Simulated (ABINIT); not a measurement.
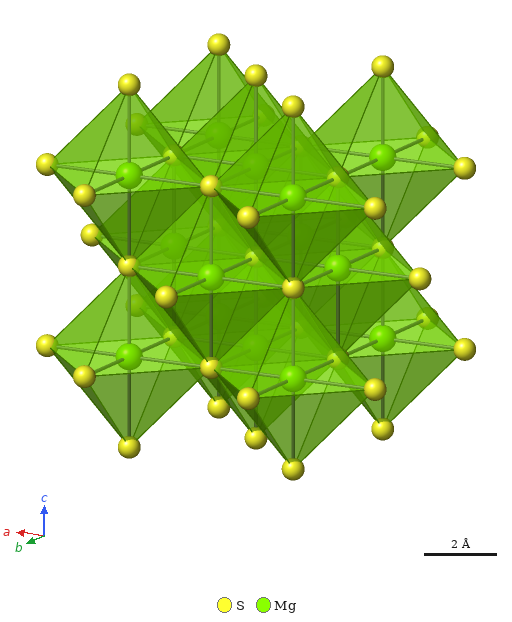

**Figure 1.** The structure (polyhedral view of the cell 4 times as large as that of the calculation, set on its symmetry axes, seen at an oblique angle; polyhedra are completed across the faces of the cell). An atom can appear more than once, as a periodic image.

**NMR shielding calculation, with input and output: MgS (part 1 of 2)**

MgS (Fm-3m, 2 atoms in the cell), computed with Kohn-Sham DFT of a periodic cell, PBEsol, JTH PAW PBE v2.0, no spin polarisation (ABINIT 10.8.3).

The structure derives from an entry of the Crystallography Open Database.

### Input file
```
# Datasets
ndtset 2

# Pseudopotentials
pp_dirpath "./"
pseudos "S.GGA_PBE-JTH.xml, Mg.GGA_PBE-JTH.xml"

# Structure
acell 3*1.0
rprim
     0.0000000000     4.9164059721     4.9164059721
     4.9164059721     0.0000000000     4.9164059721
     4.9164059721     4.9164059721     0.0000000000
ntypat 2
znucl 16 12
natom 2
typat 1 2
xred
            1/2            1/2            1/2
            0.0            0.0            0.0

# Plane-wave basis
ecut 15.0
pawecutdg 30.0
pawxcdev 0

# k points
kptopt 3
ngkpt 4 4 4
nshiftk 4
shiftk
     0.5000000000     0.5000000000     0.5000000000
     0.5000000000     0.0000000000     0.0000000000
     0.0000000000     0.5000000000     0.0000000000
     0.0000000000     0.0000000000     0.5000000000
istwfk *1

# Exchange and correlation
ixc -116133

# Bands and occupations
nband 8
occopt 1

# SCF cycle
nstep 80
diemac 6.0

# Output
prteig 0
prtebands 0
prtden 0
prtpot 0

# Orbital magnetism
nsym 1
symmorphi 0
usexcnhat 0
pawcpxocc 2
optforces 0
optstress 0

# Dataset 1: ground state with a unit dipole along x
nucdipmom1
  0.0 0.0 0.0
  1.0 0.0 0.0
tolvrs1 1.0e-11

# Dataset 2: k derivatives and orbital moment
nucdipmom2
  0.0 0.0 0.0
  1.0 0.0 0.0
getwfk2 1
iscf2 -3
rfddk2 1
rfdir2 1 1 1
nqpt2 1
qpt2 0.0 0.0 0.0
tolwfr2 1.0e-18
orbmag2 2
prtwf2 0
```

Run on 1 thread of Intel Xeon (Sapphire Rapids), 32 GiB of memory available, shared host.

Command:
```bash
abinit run.abi > log 2>&1
```

### Output
```
.Version 10.8.3 of ABINIT
 DATASET    1 : space group P1 (#  1); Bravais aP (primitive triclinic)
================================================================================
 Values of the parameters that define the memory need for DATASET  1.
     intxc =       0    ionmov =       0      iscf =      17    lmnmax =       8
     lnmax =       4     mgfft =      27  mpssoang =       2    mqgrid =    3001
     natom =       2  nloc_mem =       2    nspden =       1   nspinor =       1
    nsppol =       1      nsym =       1    n1xccc =       1    ntypat =       2
    occopt =       1   xclevel =       2
       mpw =         667          nfft =       19683          nkpt =         256
 PAW method is used; the additional fine FFT grid is defined by:
   mgfftf=        36    nfftf =     46656
================================================================================
================================================================================

 DATASET    2 : space group P1 (#  1); Bravais aP (primitive triclinic)
================================================================================
 Values of the parameters that define the memory need for DATASET  2 (RF).
     intxc =       0      iscf =      -3    lmnmax =       8     lnmax =       4
     mgfft =      27  mpssoang =       2    mqgrid =    3001     natom =       2
  nloc_mem =       2    nspden =       1   nspinor =       1    nsppol =       1
      nsym =       1    n1xccc =       1    ntypat =       2    occopt =       1
   xclevel =       2
      nfft =       19683          nkpt =         256
================================================================================
================================================================================

--------------------------------------------------------------------------------
------------- Echo of variables that govern the present computation ------------
--------------------------------------------------------------------------------
 -outvars: echo values of preprocessed input variables --------
            acell      1.0000000000E+00  1.0000000000E+00  1.0000000000E+00 Bohr
              amu      3.20660000E+01  2.43050000E+01
           diemac      6.00000000E+00
             ecut      1.50000000E+01 Hartree
           getwfk1          0
           getwfk2          1
             iscf1         17
             iscf2         -3
              ixc     -116133
           jdtset        1    2
                       outvar_i_n : Printing only first  50 k-points.
           kptopt           3
         kptrlatt        4   -4    4     -4    4    4     -4   -4    4
          kptrlen      3.93312478E+01
            natom           2
            nband           8
           ndtset           2
            ngfft          27      27      27
          ngfftdg          36      36      36
             nkpt         256
             nqpt1          0
             nqpt2          1
            nstep          80
             nsym           1
           ntypat           2
        nucdipmom      0.0000000000E+00  0.0000000000E+00  0.0000000000E+00
                       1.0000000000E+00  0.0000000000E+00  0.0000000000E+00
        optdriver1          0
        optdriver2          1
        optforces           0
        optstress           0
           orbmag1          0
           orbmag2          2
        pawcpxocc           2
        pawecutdg      3.00000000E+01 Hartree
         pawxcdev           0
           prtden           0
        prtebands           0
           prteig           0
            prtwf1          1
            prtwf2          0
            rfddk1          0
            rfddk2          1
            rprim      0.0000000000E+00  4.9164059721E+00  4.9164059721E+00
                       4.9164059721E+00  0.0000000000E+00  4.9164059721E+00
                       4.9164059721E+00  4.9164059721E+00  0.0000000000E+00
           shiftk      5.00000000E-01  5.00000000E-01  5.00000000E-01
          spgroup           1
        symmorphi           0
           tolvrs1     1.00000000E-11
           tolvrs2     0.00000000E+00
           tolwfr1     0.00000000E+00
           tolwfr2     1.00000000E-18
            typat      1  2
        usexcnhat           0
           useylm           1
                       outvars : Printing only first  50 k-points.
           xangst      2.6016499982E+00  2.6016499982E+00  2.6016499982E+00
                       0.0000000000E+00  0.0000000000E+00  0.0000000000E+00
            xcart      4.9164059721E+00  4.9164059721E+00  4.9164059721E+00
                       0.0000000000E+00  0.0000000000E+00  0.0000000000E+00
             xred      5.0000000000E-01  5.0000000000E-01  5.0000000000E-01
                       0.0000000000E+00  0.0000000000E+00  0.0000000000E+00
            znucl       16.00000   12.00000

================================================================================

 chkinp: Checking input parameters for consistency, jdtset=   1.

 chkinp: Checking input parameters for consistency, jdtset=   2.

================================================================================
== DATASET  1 ==================================================================

--- !DatasetInfo
iteration_state: {dtset: 1, }
dimensions: {natom: 2, nkpt: 256, mband: 8, nsppol: 1, nspinor: 1, nspden: 1, mpw: 667, }
cutoff_energies: {ecut:  15.0, pawecutdg:  30.0, }
electrons: {nelect:   1.60000000E+01, charge:   0.00000000E+00, occopt:   1.00000000E+00, tsmear:   1.00000000E-02, }
meta: {optdriver: 0, ionmov: 0, optcell: 0, iscf: 17, paral_kgb: 0, }
...

 Real(R)+Recip(G) space primitive vectors, cartesian coordinates (Bohr,Bohr^-1):
 R(1)=  0.0000000  4.9164060  4.9164060  G(1)= -0.1017003  0.1017003  0.1017003
 R(2)=  4.9164060  0.0000000  4.9164060  G(2)=  0.1017003 -0.1017003  0.1017003
 R(3)=  4.9164060  4.9164060  0.0000000  G(3)=  0.1017003  0.1017003 -0.1017003
 Unit cell volume ucvol=  2.3766937E+02 bohr^3
 Angles (23,13,12)=  6.00000000E+01  6.00000000E+01  6.00000000E+01 degrees

 Coarse grid specifications (used for wave-functions):

 getcut: wavevector=  0.0000  0.0000  0.0000  ngfft=  27  27  27
         ecut(hartree)=     15.000   => boxcut(ratio)=   2.14804

 Fine grid specifications (used for densities):

 getcut: wavevector=  0.0000  0.0000  0.0000  ngfft=  36  36  36
         ecut(hartree)=     30.000   => boxcut(ratio)=   2.09997

--- Pseudopotential description ------------------------------------------------
- pspini: atom type   1  psp file is ./S.GGA_PBE-JTH.xml
 Pseudopotential format is: paw10
 basis_size (lnmax)=  4 (lmn_size=  8), orbitals=   0   0   1   1
 Spheres core radius: rc_sph= 1.90380259
 Shapefunction is SIN type: shapef(r)=[sin(pi*r/rshp)/(pi*r/rshp)]**2
 Radius for shape functions =  1.40128485
 Compensation charge density is not taken into account in XC energy/potential

- pspini: atom type   2  psp file is ./Mg.GGA_PBE-JTH.xml
 Pseudopotential format is: paw10
 basis_size (lnmax)=  4 (lmn_size=  8), orbitals=   0   0   1   1
 Spheres core radius: rc_sph= 1.90157919
 Shapefunction is SIN type: shapef(r)=[sin(pi*r/rshp)/(pi*r/rshp)]**2
 Radius for shape functions =  1.70710089
 Compensation charge density is not taken into account in XC energy/potential

   2.37356141E+02                                ecore*ucvol(ha*bohr**3)
--------------------------------------------------------------------------------

================================================================================

--- !BeginCycle
iteration_state: {dtset: 1, }
solver: {iscf: 17, nstep: 80, nline: 4, wfoptalg: 10, }
tolerances: {tolvrs: 1.00E-11, }
...

     iter   Etot(hartree)      deltaE(h)  residm     nres2
 ETOT  1  -72.099560045446    -7.210E+01 7.041E+00 7.866E-01
 ETOT  2  -73.881588378384    -1.782E+00 9.120E-02 4.231E+00
 ETOT  3  -73.865322768067     1.627E-02 9.377E-04 2.035E+00
 ETOT  4  -73.863200788559     2.122E-03 1.588E-06 1.759E+00
 ETOT  5  -73.851111970937     1.209E-02 3.855E-04 1.199E-01
 ETOT  6  -73.850341282449     7.707E-04 1.927E-05 3.103E-03
 ETOT  7  -73.850326964159     1.432E-05 5.136E-07 1.230E-03
 ETOT  8  -73.850317557630     9.407E-06 2.168E-07 1.387E-05
 ETOT  9  -73.850317649653    -9.202E-08 7.313E-09 6.035E-06
 ETOT 10  -73.850317611191     3.846E-08 8.529E-10 2.047E-07
 ETOT 11  -73.850317611361    -1.705E-10 5.630E-11 4.561E-08
 ETOT 12  -73.850317610988     3.733E-10 2.021E-11 5.575E-09
 ETOT 13  -73.850317610971     1.677E-11 3.956E-13 1.656E-09
 ETOT 14  -73.850317610963     7.915E-12 4.073E-13 2.060E-11
 ETOT 15  -73.850317610963    -7.105E-14 1.350E-14 2.333E-11
 ETOT 16  -73.850317610963     1.847E-13 8.915E-15 5.125E-12

 At SCF step   16       nres2   =  5.13E-12 < tolvrs=  1.00E-11 =>converged.

--- !ResultsGS
iteration_state: {dtset: 1, }
comment   : Summary of ground state results
lattice_vectors:
- [  0.0000000,   4.9164060,   4.9164060, ]
- [  4.9164060,   0.0000000,   4.9164060, ]
- [  4.9164060,   4.9164060,   0.0000000, ]
lattice_lengths: [   6.95285,    6.95285,    6.95285, ]
lattice_angles: [ 60.000,  60.000,  60.000, ] # degrees, (23, 13, 12)
lattice_volume:   2.3766937E+02
convergence: {deltae:  1.847E-13, res2:  5.125E-12, residm:  8.915E-15, diffor:  0.000E+00, }
etotal    :  -7.38503176E+01
entropy   :   0.00000000E+00
fermie    :   1.85903737E-01
cartesian_stress_tensor: null
pressure_GPa: null
xred      :
- [  5.0000E-01,   5.0000E-01,   5.0000E-01,  S]
- [  0.0000E+00,   0.0000E+00,   0.0000E+00, Mg]
cartesian_forces: null
force_length_stats: {min: null, max: null, mean: null, }
...

 Integrated electronic density in atomic spheres:
 ------------------------------------------------
 Atom  Sphere_radius  Integrated_density
    1        1.90380          3.63970038
    2        1.90158          8.17588212

================================================================================

 ----iterations are completed or convergence reached----

 Mean square residual over all n,k,spin=   18.407E-16; max=  89.151E-16
 reduced coordinates (array xred) for    2 atoms
       0.500000000000      0.500000000000      0.500000000000
       0.000000000000      0.000000000000      0.000000000000
 rms dE/dt=  0.0000E+00; max dE/dt=  0.0000E+00; dE/dt below (all hartree)
    1       0.000000000000      0.000000000000      0.000000000000
    2       0.000000000000      0.000000000000      0.000000000000
```

Timing: the ABINIT run behind this (2 atoms in its input) took 8 min of wall time on one thread of Intel Xeon Platinum 8488C (Sapphire Rapids). The machine was shared, so the time is rough.
